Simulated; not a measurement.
# Monolayer H-MoTe2, strain -2 %: surface electronic structure

Aim: the bands that angle-resolved photoemission would see on monolayer H-MoTe2, strain -2 %, and the vacuum level. Spin–orbit coupling is left out of the bands unless a step names it.

Calculated with an electronic-structure code; DFT, PBEsol, plane-wave PAW, scalar-relativistic; PAW set soft_1.

## (1) The starting structure

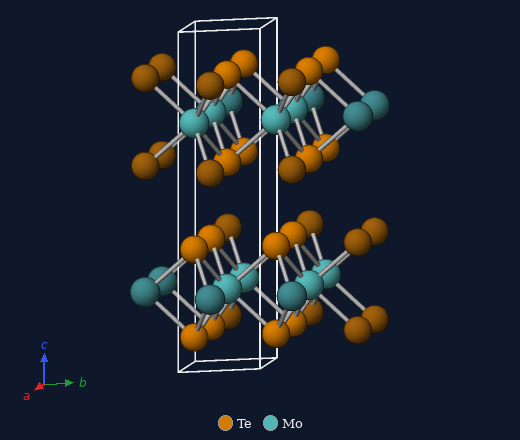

Start, viewed slightly off an axis; tellurium orange, molybdenum teal. 2×2×1 cells are drawn. Some periodic images of atoms are drawn too.

## (2) The crystal that the slab is cut from

The crystal itself, as given and without relaxation, is the reference for what the surface changes.

File input.yaml:

```yaml
crystal:
  lattice:
    - [3.5182, 0.0, 0.0]
    - [-1.7591, 3.0468505756, 0.0]
    - [0.0, 0.0, 13.9736]
  atoms:
    - { symbol: Te, position: [0.6666666667, 0.3333333333, 0.379] }
    - { symbol: Te, position: [0.3333333333, 0.6666666667, 0.879] }
    - { symbol: Te, position: [0.6666666667, 0.3333333333, 0.121] }
    - { symbol: Te, position: [0.3333333333, 0.6666666667, 0.621] }
    - { symbol: Mo, position: [0.6666666667, 0.3333333333, 0.75] }
    - { symbol: Mo, position: [0.3333333333, 0.6666666667, 0.25] }
kpoints:
  mp_grid: { grid: [12, 12, 2] }
scf:
  occupations: { method: fermi_dirac, width: 0.02 }
  n_extra_bands: 12
hamiltonian:
  xc: pbesol
  pseudopotentials: { kind: paw, paw: { folder: soft_1 }, xc_functional: pbe }
output:
  forces: true
  stress: true
  dos:
    projected: true
    de: 0.05
    e_range: [-30, 12]
    nscf_kmesh: { grid: [12, 12, 4] }
```

Launch:

```
dft run input.yaml --threads 4 --pin off --max-ram 11264MiB --backend cpu --events-out ev --progress --plain --runs-dir out
```

Numbers of over 12 decimals in the logs are rounded to 6 here.

Log:

```text
scf.n_extra_bands = 12 over 46 filled bands (N_el = 92.0): the run solves 58 bands
Engine: dft, x86_64-unknown-linux-gnu
Pseudopotentials: kind: paw
Pseudopotential: Te, paw, valence charge 16, recommended cutoff 420 eV (normal), soft_1/Te.paw
Pseudopotential: Mo, paw, valence charge 14, recommended cutoff 420 eV (normal), soft_1/Mo.paw
Functional definition: PBEsol
  exchange = pbesol_x
  correlation = pbesol_c
Crystal: 6 atoms, lattice volume = 149.789 Å³
Basis set: ecut = 420 eV, 2909 PW (Γ), exchange–correlation on 48×48×192 points (8 copies of the dense FFT grid, shifted against one another)
Bands: 58, of which v1, the nominal top of the filled ones, is band 46 counted from 1 (45 counted from 0)
Symmetry: 24 space group operations
Space group: P63/mmc (ITA 194), of the structure as read, at distance tolerance 5.3e-5 Å
k-points: 38 of 288
Non-local potential: Te, projectors of the file, l = 0: 2, l = 1: 2, l = 2: 2, l = 3: 1
Non-local potential: Mo, projectors of the file, l = 0: 3, l = 1: 2, l = 2: 2, l = 3: 1
PAW form: soft (Blöchl's): semilocal exchange-correlation on the pseudo side does not see the compensation charge
PAW frozen core: Te, regenerated for the run's functional, and the local potential with it (the file was generated under x = pbe(κ = 0.804, μ = 0.219515), c = pbe(β = 0.066725))
PAW frozen core: Mo, regenerated for the run's functional, and the local potential with it (the file was generated under x = pbe(κ = 0.804, μ = 0.219515), c = pbe(β = 0.066725))
PAW one-centre angular grid: Te, 590 points (default); XC on 64 Gauss nodes
PAW one-centre angular grid: Mo, 590 points (default); XC on 64 Gauss nodes
Initial density: superposition of atomic densities (chi_scale 0.1, normalization cell, long waves kept (reshape's long-wave potential 0.01 eV rms))
Initial wavefunctions: pseudopotential atomic-orbital guess
Functional: x = pbesol(κ = 0.804, μ = 0.123457), c = pbesol(β = 0.046)
SCF iter   1: F=—  HF=-37404.791635 eV  |F-HF|=—  |Δ(HF+E_count)|=         —  Δρ=5.69e-2  dr2=7.02e0  ethr=3.10e-3  ⟨swp⟩=7.3  Hψ=8898  notcnv=0  defer=3
preconditioner: auto → Resta (q_TF=auto, 2.515 Å⁻¹)  ε∞=5.6  [insulator: Δε(μ)=0.733 eV  Ē_g=8.450 eV  σ=0.020 eV  W_gap=1.00  n_scr=52 (ndim 8)  ℏωp=18.2 eV  f_vac=0.007  D(μ)=0.00/eV (n_scr^D=0)  ε∞_Penn≈5.6]
SCF iter   2: F=—  HF=-37403.538799 eV  |F-HF|=—  |Δ(HF+E_count)|=    1.25e0  Δρ=2.99e-2  dr2=1.84e0  ethr=3.10e-3  ⟨swp⟩=2.0  Hψ=3127  notcnv=0  defer=181
SCF iter   3: F=—  HF=-37403.127604 eV  |F-HF|=—  |Δ(HF+E_count)|=   4.11e-1  Δρ=3.93e-3  dr2=2.09e-2  ethr=2.00e-3  ⟨swp⟩=2.2  Hψ=2871  notcnv=0  defer=181
SCF iter   4: F=—  HF=-37403.126904 eV  |F-HF|=—  |Δ(HF+E_count)|=   7.00e-4  Δρ=1.19e-3  dr2=3.53e-3  ethr=2.27e-5  ⟨swp⟩=2.1  Hψ=3554  notcnv=0  defer=181
SCF iter   5: F=—  HF=-37403.126560 eV  |F-HF|=—  |Δ(HF+E_count)|=   3.44e-4  Δρ=2.74e-4  dr2=2.05e-4  ethr=3.84e-6  ⟨swp⟩=2.0  Hψ=2696  notcnv=0  defer=181
SCF iter   6: F=—  HF=-37403.126597 eV  |F-HF|=—  |Δ(HF+E_count)|=   3.74e-5  Δρ=1.19e-4  dr2=3.89e-5  ethr=2.23e-7  ⟨swp⟩=2.0  Hψ=2474  notcnv=0  defer=181
SCF iter   7: F=—  HF=-37403.126618 eV  |F-HF|=—  |Δ(HF+E_count)|=   2.10e-5  Δρ=2.13e-5  dr2=8.88e-7  ethr=4.23e-8  ⟨swp⟩=2.0  Hψ=2595  notcnv=0  defer=181
SCF iter   8: F=—  HF=-37403.126618 eV  |F-HF|=—  |Δ(HF+E_count)|=   3.83e-7  Δρ=8.18e-6  dr2=1.38e-7  ethr=1.09e-10  ⟨swp⟩=13.4  Hψ=11632  notcnv=0
SCF iter   9: F=-37403.126618 eV  HF=-37403.126618 eV  |F-HF|=3.43e-9  |Δ(HF+E_count)|=   1.38e-8  Δρ=1.89e-6  dr2=4.75e-9  ethr=1.09e-10  ⟨swp⟩=4.3  Hψ=7023  notcnv=0
SCF 1 converged in 9 iterations: F = -37403.126618 eV  dr2 = 4.75e-9
  greatest PAW one-centre occupation: 0.998 electrons in one spin orbital (limit 2), on the Mo atom at site 5 (counted from 0), in its partial waves of l = 0
NSCF: frozen V_eff on 57 k-points
SCF converged after 9 iterations
Free energy (F): -37403.126618 eV
Harris-Foulkes:  -37403.126618 eV  (|F-HF|=3.43e-9)
Internal energy: -37403.126618 eV  (E = F + TS)
E sigma→0 (E₀):  -37403.126618 eV
Fermi energy:    12.659899 eV
--- Per-component energies (eV) ---
  E_band       = -1155.086598
  E_kinetic    = 1537.545752
  E_local      = -8849.117092  (includes V_loc(G=0)·N_el)
  E_nonlocal   = 578.100782
  E_hartree    = 4168.536486
  E_xc         = -837.304365
  E_vxc        = -847.223346  (∫ρ·V_xc dr)
  E_paw        = -24686.184854  (= ΣΔE_a)
  E_vpaw       = -1911.469453  (= ΣTr[D̂ρ^β])
  E_aug_tail   = 0.000443  (compensation charges beyond the density's cutoff)
  E_ewald      = -9316.621616
  E_core_change = 1.917845  (= ΣΔE_core)
  E_smearing   = -0.000000  (= −TS)
  E_closure    = -0.000000  (closes the sum)
  Σ components = -37403.126618   (vs F -37403.126618, Δ=0.00e0)
--- Forces (eV/Å), atoms counted from 1 ---
  atom   1  Te     0.00000000    -0.00000000    -0.09072148
  atom   2  Te     0.00000000     0.00000000    -0.09072148
  atom   3  Te     0.00000000    -0.00000000     0.09072148
  atom   4  Te    -0.00000000     0.00000000     0.09072148
  atom   5  Mo    -0.00000000    -0.00000000     0.00000000
  atom   6  Mo     0.00000000     0.00000000     0.00000000
  max |Σ_I F_I| component: 2.31e-17 eV/Å
--- Stress (GPa, compression-positive) ---
       -1.308867      -0.000000       0.000000
        0.000000      -1.308867       0.000000
        0.000000       0.000000      -0.685807
  P = ⅓ Tr σ = -1.1012 GPa (-11.012 kbar)
--- Band table (eV; the first three rows and the last of 38) ---
  k-point 0: bands = [... 42 lower, 11.2990, 11.2990, 11.9970, 12.3142, 15.2195, 15.2195, 15.3519, 15.3519, ... 8 higher]
  k-point 1: bands = [... 42 lower, 11.2814, 11.2814, 12.2344, 12.2344, 15.2571, 15.2571, 15.2571, 15.2571, ... 8 higher]
  k-point 2: bands = [... 42 lower, 11.2752, 11.2754, 12.1892, 12.2133, 14.8525, 14.9593, 14.9991, 15.1238, ... 8 higher]
  k-point 37: bands = [... 42 lower, 10.3250, 10.3250, 12.0903, 12.0903, 13.2839, 13.2839, 13.9214, 13.9214, ... 8 higher]
```

The job ended after 22 s (4 threads of Intel Xeon at 2.50GHz (Skylake/Cascade Lake), shared host; peak memory 0.65 GiB; 72 s of CPU time).

Numbers from this step:

```yaml
free_energy: -37403.1266 eV
fermi_energy: 12.66 eV
symmetry_operations: 24
pressure: -1.101 GPa
gap_on_the_k_mesh: 0.7373 eV
zero_of_energy: valence-band maximum
share_of_occupied_states_in_no_projected_shell: 0.0114 of the occupied states in the window
```

Maxima picked by a test of local sharpness, so broad peaks and shoulders can be missing; peaks within 0.45 eV of a curve's cut are left out. Valence peaks, by row:

```csv
photon energy (eV),binding energy (eV),height (% of the maximum within 13 eV),main shell,its share (%)
21.2,10.7,9,Mo 4d,87.61
21.2,4.749,48.95,Mo 4d,55.41
21.2,3.299,53.53,Mo 4d,63.91
21.2,2.549,68.94,Mo 4d,75.23
21.2,1.449,100,Mo 4d,76.11
21.2,1.099,88.42,Mo 4d,79.9
21.2,0.5488,98.78,Mo 4d,82.26
100,10.8,90.28,Te 5s,91.53
100,4.749,66.55,Te 5p,67.31
100,3.299,69.61,Te 5p,56.86
100,2.549,71.04,Te 5p,49.31
100,1.449,100,Te 5p,48.98
100,1.149,83.26,Mo 4d,48.45
100,0.5488,88.16,Mo 4d,54.9
150,10.8,47.82,Te 5s,81.19
150,4.749,50.31,Mo 4d,52.63
150,3.299,56.56,Mo 4d,59.04
150,2.549,69.42,Mo 4d,72.92
150,1.449,100,Mo 4d,74.28
150,1.099,87.72,Mo 4d,78.6
150,0.5488,98.12,Mo 4d,80.83
1487,10.8,55.93,Te 5s,86.42
1487,4.749,62.29,Te 5p,65.24
1487,3.299,64.8,Te 5p,55.41
1487,2.549,70.27,Mo 4d,50.94
1487,1.449,100,Mo 4d,52.53
1487,1.149,84.17,Mo 4d,55.54
1487,0.5488,90.72,Mo 4d,61.82
8048,10.8,100,Te 5s,96.46
8048,4.749,54.79,Te 5p,85.22
8048,3.349,54.82,Te 5p,75.73
8048,2.699,47.68,Te 5p,78.69
8048,1.749,61.67,Te 5p,78.08
8048,1.449,64.11,Te 5p,79.63
8048,1.149,50.9,Te 5p,79.92
8048,0.5488,49.47,Te 5p,75.68
```

The spectra weight each projected shell by its atomic cross section (Dirac–Hartree–Slater) and angular factor, for unpolarised light with the analyser at 54.7° from the beam. Broadening, on top of any smearing of the DOS itself: a Gaussian of 0.1 eV and a Lorentzian of 0.05 eV plus 0.05 times the binding energy (full widths), Fermi edge at 20 K. Curves are cut 10 eV under the photon energy, above any shell that the free atom's threshold puts out of reach, or at the lower edge of the window: 11.2 eV at 21.2 eV, 14.5 eV at 100 eV, 14.5 eV at 150 eV, 14.5 eV at 1486.7 eV and 14.5 eV at 8047.8 eV. Dipole terms alone, which is rough above 3 keV; no background, satellites or final-state effects.

How the area divides among the shells (%):

| shell | 21.2 eV | 100 eV | 150 eV | 1486.7 eV | 8047.8 eV |
| --- | --- | --- | --- | --- | --- |
| Te 5s | 0.2 | 34.2 | 20.6 | 23.5 | 47.4 |
| Te 5p | 28.2 | 36.4 | 22.4 | 38.8 | 45.0 |
| Mo 5s | 0.0 | 1.9 | 1.0 | 1.0 | 1.8 |
| Mo 4d | 71.5 | 26.6 | 55.8 | 36.2 | 5.6 |

## (3) Relaxing the atoms

System of this step: Te2Mo. The cell holds 3 atoms: 2 Te and 1 Mo. Its edges and angles: a = 3.448 Å, b = 3.448 Å, c = 18.605 Å, α = 90.0°, β = 90.0°, γ = 120.0°. It derives from Te2Mo. How the cell was made: sheets cut from a layered crystal; 1 sheet; biaxial strain (%): -2. Regions: L1, 1 atom (1 Te); L2, 1 atom (1 Mo); L3, 1 atom (1 Te). Vacuum lies along c.

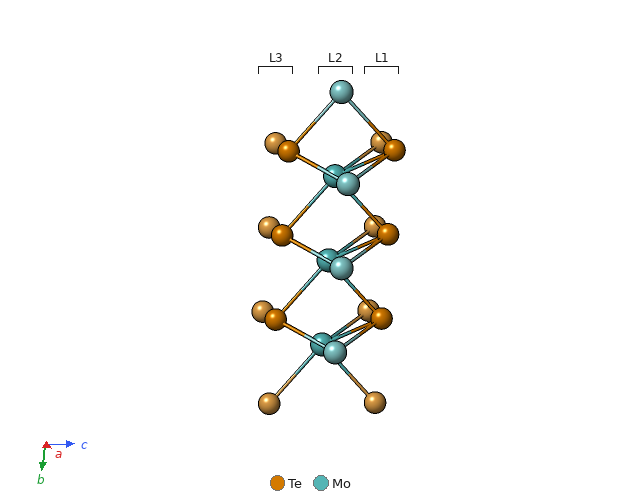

The cell of this step (tellurium orange, molybdenum teal). 1×3×1 cells are drawn. Some periodic images of atoms are drawn too.

The cut or typed positions aren't at rest, and spectra shift with geometry, so the relaxation comes first. A dispersion term is on.

File input.yaml:

```yaml
crystal:
  lattice:
    - [3.447836, 0.0, 0.0]
    - [-1.723918, 2.9859135645, 0.0]
    - [0.0, 0.0, 18.6051888]
  atoms:
    - { symbol: Te, position: [0.666666667, 0.333333333, 0.596886649] }
    - { symbol: Mo, position: [0.333333333, 0.666666667, 0.5] }
    - { symbol: Te, position: [0.666666667, 0.333333333, 0.403113351] }
kpoints:
  mp_grid: { grid: [6, 6, 1] }
scf:
  occupations: { method: fermi_dirac, width: 0.02 }
  n_extra_bands: 8
hamiltonian:
  xc: pbesol
  pseudopotentials: { kind: paw, paw: { folder: soft_1 }, xc_functional: pbe }
  dispersion: d3bj
output:
  forces: true
  write_potential: true
  volumetric_format: []
relax:
  f_tol: 0.03
  max_steps: 45
```

Log:

```text
[...]
Crystal: 3 atoms, lattice volume = 191.539 Å³
Basis set: ecut = 420 eV, 3735 PW (Γ), exchange–correlation on 48×48×250 points (8 copies of the dense FFT grid, shifted against one another)
Bands: 31, of which v1, the nominal top of the filled ones, is band 23 counted from 1 (22 counted from 0)
Symmetry: 12 space group operations
[...]
k-points: 7 of 36 (time reversal used)
[...]
SCF iter   1: F=—  HF=-18703.271328 eV  |F-HF|=—  |Δ(HF+E_count)|=         —  Δρ=3.04e-2  dr2=2.38e0  ethr=3.10e-3  ⟨swp⟩=10.4  Hψ=1219  notcnv=0
[...]
SCF iter   7: F=-18702.550691 eV  HF=-18702.550699 eV  |F-HF|=7.99e-6  |Δ(HF+E_count)|=   7.15e-6  Δρ=8.23e-5  dr2=1.67e-5  ethr=4.89e-8  ⟨swp⟩=11.6  Hψ=1753  notcnv=0
SCF 1 converged in 7 iterations: F = -18702.550691 eV  dr2 = 1.67e-5
[...]
relax step   1: F+E_penalty+E_count = -18702.55069129 eV  Δ(F+E_penalty+E_count) = +0.000e0 eV  max|allowed force component| = 1.739e-1 eV/Å  Δτ_max = 0.0000 Å  (7 SCF iters, dr2 threshold 2.25e-5 eV, accepted)
[...]
iter 1 solved again at ethr=4.48e-5 eV; its pass at ethr=3.10e-3 eV (dr2=2.06e-2 eV) is discarded
[...]
SCF iter   6: F=-18702.535984 eV  HF=-18702.535984 eV  |F-HF|=8.41e-8  |Δ(HF+E_count)|=   8.80e-7  Δρ=1.09e-5  dr2=4.05e-7  ethr=4.11e-9  ⟨swp⟩=11.9  Hψ=1569  notcnv=0
SCF 2 converged in 6 iterations: F = -18702.535984 eV  dr2 = 4.05e-7
[...]
relax step   2: F+E_penalty+E_count = -18702.53598381 eV  Δ(F+E_penalty+E_count) = +1.471e-2 eV  max|allowed force component| = 4.775e-1 eV/Å  Δτ_max = 0.0463 Å  (6 SCF iters, dr2 threshold 1.89e-6 eV, rejected (line search))
SCF iter   1: F=—  HF=-18702.554272 eV  |F-HF|=—  |Δ(HF+E_count)|=         —  Δρ=1.70e-3  dr2=1.01e-2  ethr=2.31e-4  ⟨swp⟩=5.1  Hψ=549  notcnv=0  defer=18
[...]
SCF iter   7: F=-18702.552724 eV  HF=-18702.552724 eV  |F-HF|=2.94e-9  |Δ(HF+E_count)|=   3.16e-8  Δρ=1.49e-6  dr2=9.25e-9  ethr=2.17e-10  ⟨swp⟩=10.7  Hψ=1364  notcnv=0
SCF 3 converged in 7 iterations: F = -18702.552724 eV  dr2 = 9.25e-9
relax step   3: F+E_penalty+E_count = -18702.55272378 eV  Δ(F+E_penalty+E_count) = -2.032e-3 eV  max|allowed force component| = 8.341e-3 eV/Å  Δτ_max = 0.0124 Å  (7 SCF iters, accepted)
NSCF: frozen V_eff on 7 k-points
the band table was solved once a step of the walk had ended and its energy, with any forces and stress, was formed, with the checks that follow a solve (1399 applications of the Hamiltonian). They found nothing against the state; the energy, forces and stress were not computed again (output.eigenvalues in the input reference)
WARN: The output density's exchange-correlation potential varies sharply where the density is thin. Do not read a vacuum level from v_tot or v_xc, or from such a field of the output density. On a cell that repeats whose density bears no net charge and no dipole along the vacuum's axis use v_es (v_loc + v_h of the components); under efield.dipole_correction with no amplitude use v_es + v_field, which holds any externa [...]
SCF converged after 7 iterations
Free energy (F): -18702.552724 eV
[...]
Internal energy: -18702.552724 eV  (E = F + TS)
E sigma→0 (E₀):  -18702.552724 eV
Fermi energy:    2.410973 eV
[...]
--- Forces (eV/Å), atoms counted from 1 ---
  atom   1  Te    -0.00000000    -0.00000000    -0.00834072
  atom   2  Mo     0.00000000     0.00000000     0.00000000
  atom   3  Te    -0.00000000    -0.00000000     0.00834072
  max |Σ_I F_I| component: 9.25e-18 eV/Å
--- Band table (eV; the first three rows and the last of 7) ---
  k-point 0: bands = [... 19 lower, 0.2087, 1.0192, 1.0192, 1.0891, 5.2049, 5.2049, 5.5006, 5.5006, ... 4 higher]
  k-point 1: bands = [... 19 lower, 0.5472, 0.5493, 0.9494, 1.0610, 3.8552, 4.1551, 4.7291, 5.4404, ... 4 higher]
  k-point 2: bands = [... 19 lower, -0.1934, 0.1846, 0.6984, 1.3033, 3.2693, 3.7285, 4.5582, 5.6452, ... 4 higher]
  k-point 6: bands = [... 19 lower, -1.3839, -1.1556, -0.0610, 1.7856, 3.0962, 3.5646, 4.5539, 6.1901, ... 4 higher]
--- Relaxed structure (3 steps of the walk, 2 accepted, 0 SCFs on fresh bases) ---
  F+E_penalty+E_count = -18702.55272378 eV   max|allowed force component| = 8.341e-3 eV/Å
  atoms:
    - { symbol: Te, position: [0.666667, 0.333333, 0.597550] }
    - { symbol: Mo, position: [0.333333, 0.666667, 0.5] }
    - { symbol: Te, position: [0.666667, 0.333333, 0.402450] }
```

The job ended after 14 s (4 threads; peak memory 0.5 GiB).

The steps of the relaxation:

| step | energy less that of the first step (eV) | largest force component (eV/Å) |
| --- | --- | --- |
| 1 | 0.0000 | 0.1739 |
| 2 | 0.0147 | 0.4775 |
| 3 | -0.0020 | 0.0083 |

Relaxation step 2 was tried and not accepted.

Forces are held to the 12 operations that the run works with; a distortion that breaks them can't arise in this run.

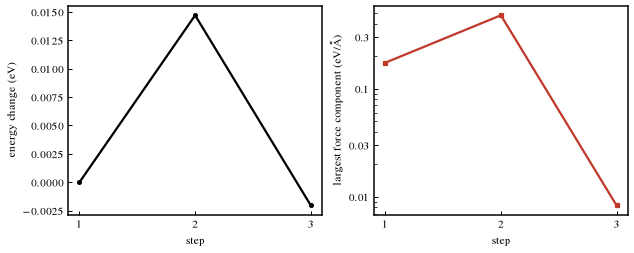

Energy and largest force along the relaxation.

The atoms that moved most (Å):

```csv
atom,dx,dy,dz,length
Te1,0.000,0.000,0.012,0.012
Te3,0.000,0.000,-0.012,0.012
```

Final coordinates:

```xyz
3
Lattice="3.4478 0.0000 0.0000 -1.7239 2.9859 0.0000 0.0000 0.0000 18.6052" Properties=species:S:1:pos:R:3
Te    1.7239    0.9953   11.1175
Mo    0.0000    1.9906    9.3026
Te    1.7239    0.9953    7.4876
```

A gap read on the k-mesh alone can miss the band edges.

Numbers from this step:

```
free energy                                                         : -18702.5527 eV
Fermi energy                                                        : 2.411 eV
symmetry operations                                                 : 12
gap on the k-mesh                                                   : 1.273 eV
ionisation potential, upper face                                    : 4.886 eV
upper vacuum level less the lowest empty level (Kohn–Sham affinity) : 3.613 eV
ionisation potential, lower face                                    : 4.886 eV
```

The relaxation ends 0.7 meV an atom lower, with a largest force component of 0.0083 eV/Å.

[end of part 1 of 2]

[Logs are printed without paths, hosts, clocks, repeated set-up lines and the standing remarks that a program may print on its own settings, such as how far it seeks lower states.]

[Hosts, paths, dates, database ids (printed as entryN), source tags and the programs' standing remarks are cut or masked in the printed files.]

[Maps of the electrostatic potential energy from the program leave out the sawtooth potential of an applied field or a dipole correction, so their vacuum need not be flat; work functions include it.]
